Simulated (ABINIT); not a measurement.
# Band structures of KF and KBr

KF and KBr in one structure type (Fm3̄m), both calculated in ABINIT with the LDA functional. They differ in one element alone, F and Br, which stand in one column of the periodic table. Each panel has its zero at its own valence-band top.

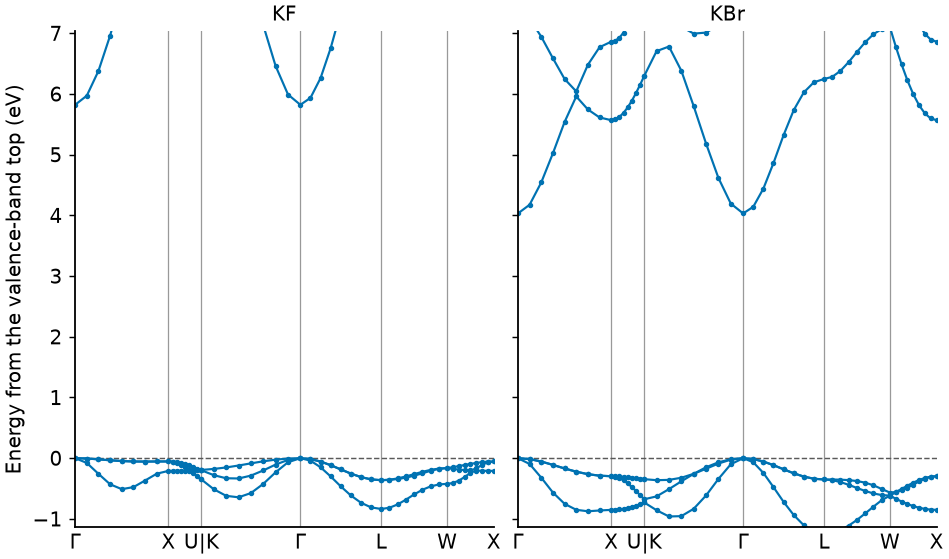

| compound | a (Å) | gap on the path (eV) | kind | valence top | conduction bottom |
| --- | --- | --- | --- | --- | --- |
| KF | 5.34 | 5.82 | direct | Γ | Γ |
| KBr | 6.60 | 4.03 | direct | Γ | Γ |

From KF to KBr the gap falls, from 5.82 to 4.03 eV. Both gaps are direct on this path. Spin–orbit coupling is left out, which matters most for the heaviest of them.

Wall times in the study that this comes from, which may hold more runs than are used here (ABINIT, LDA, 2 atoms), all on 4 MPI ranks of Arm Neoverse V1, shared host:

| run | formula | k-mesh | cutoff | wall time |
| --- | --- | --- | --- | --- |
| SCF | KF | 6×6×6 | 36 Ha | 7.1 s |
| bands | KF | – | 36 Ha | 11 s |
| SCF | KBr | 6×6×6 | 32 Ha | 9.2 s |
| bands | KBr | – | 32 Ha | 21 s |

Each time is that of one step. Some steps read the files of earlier runs, which need not all be listed here.
